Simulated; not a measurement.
# Atoms in Rb₂NiF₄

Rb₂NiF₄, tetragonal, space group I4/mmm (No. 139), a = 4.078 Å and c = 13.606 Å. Cell and atoms were relaxed with PBEsol.

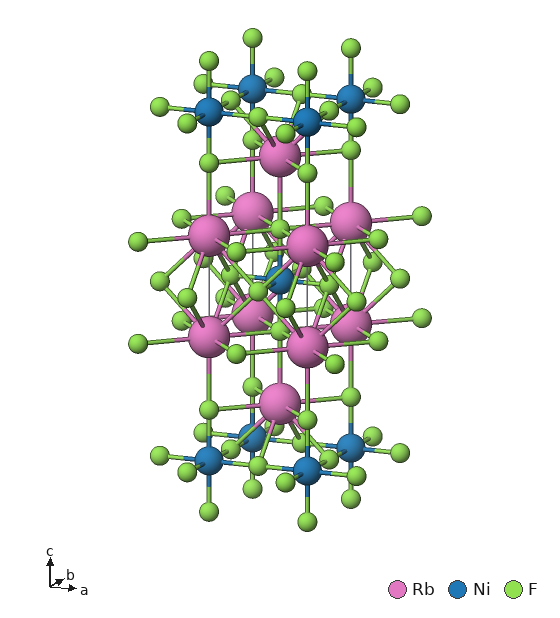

Atoms beyond the cell are drawn where they complete the neighbours of those inside.

**How many F atoms surround each Rb, and how far away?** Nine F, 2.84–2.88 Å away.

**By how many F atoms is Ni surrounded, and in which shape?** Six F, at the corners of an octahedron, 1.99–2.04 Å away.

Whether Rb₂NiF₄ takes this structure at room conditions isn't tested here.

Cost of the run (cell relaxation, PBEsol, spin-polarised, Rb2NiF4, 7 atoms, k-mesh 9×9×9, cutoff 420 eV): 4.6 min of wall time on 1 thread of AMD EPYC 7R43 (Zen 3), shared host.
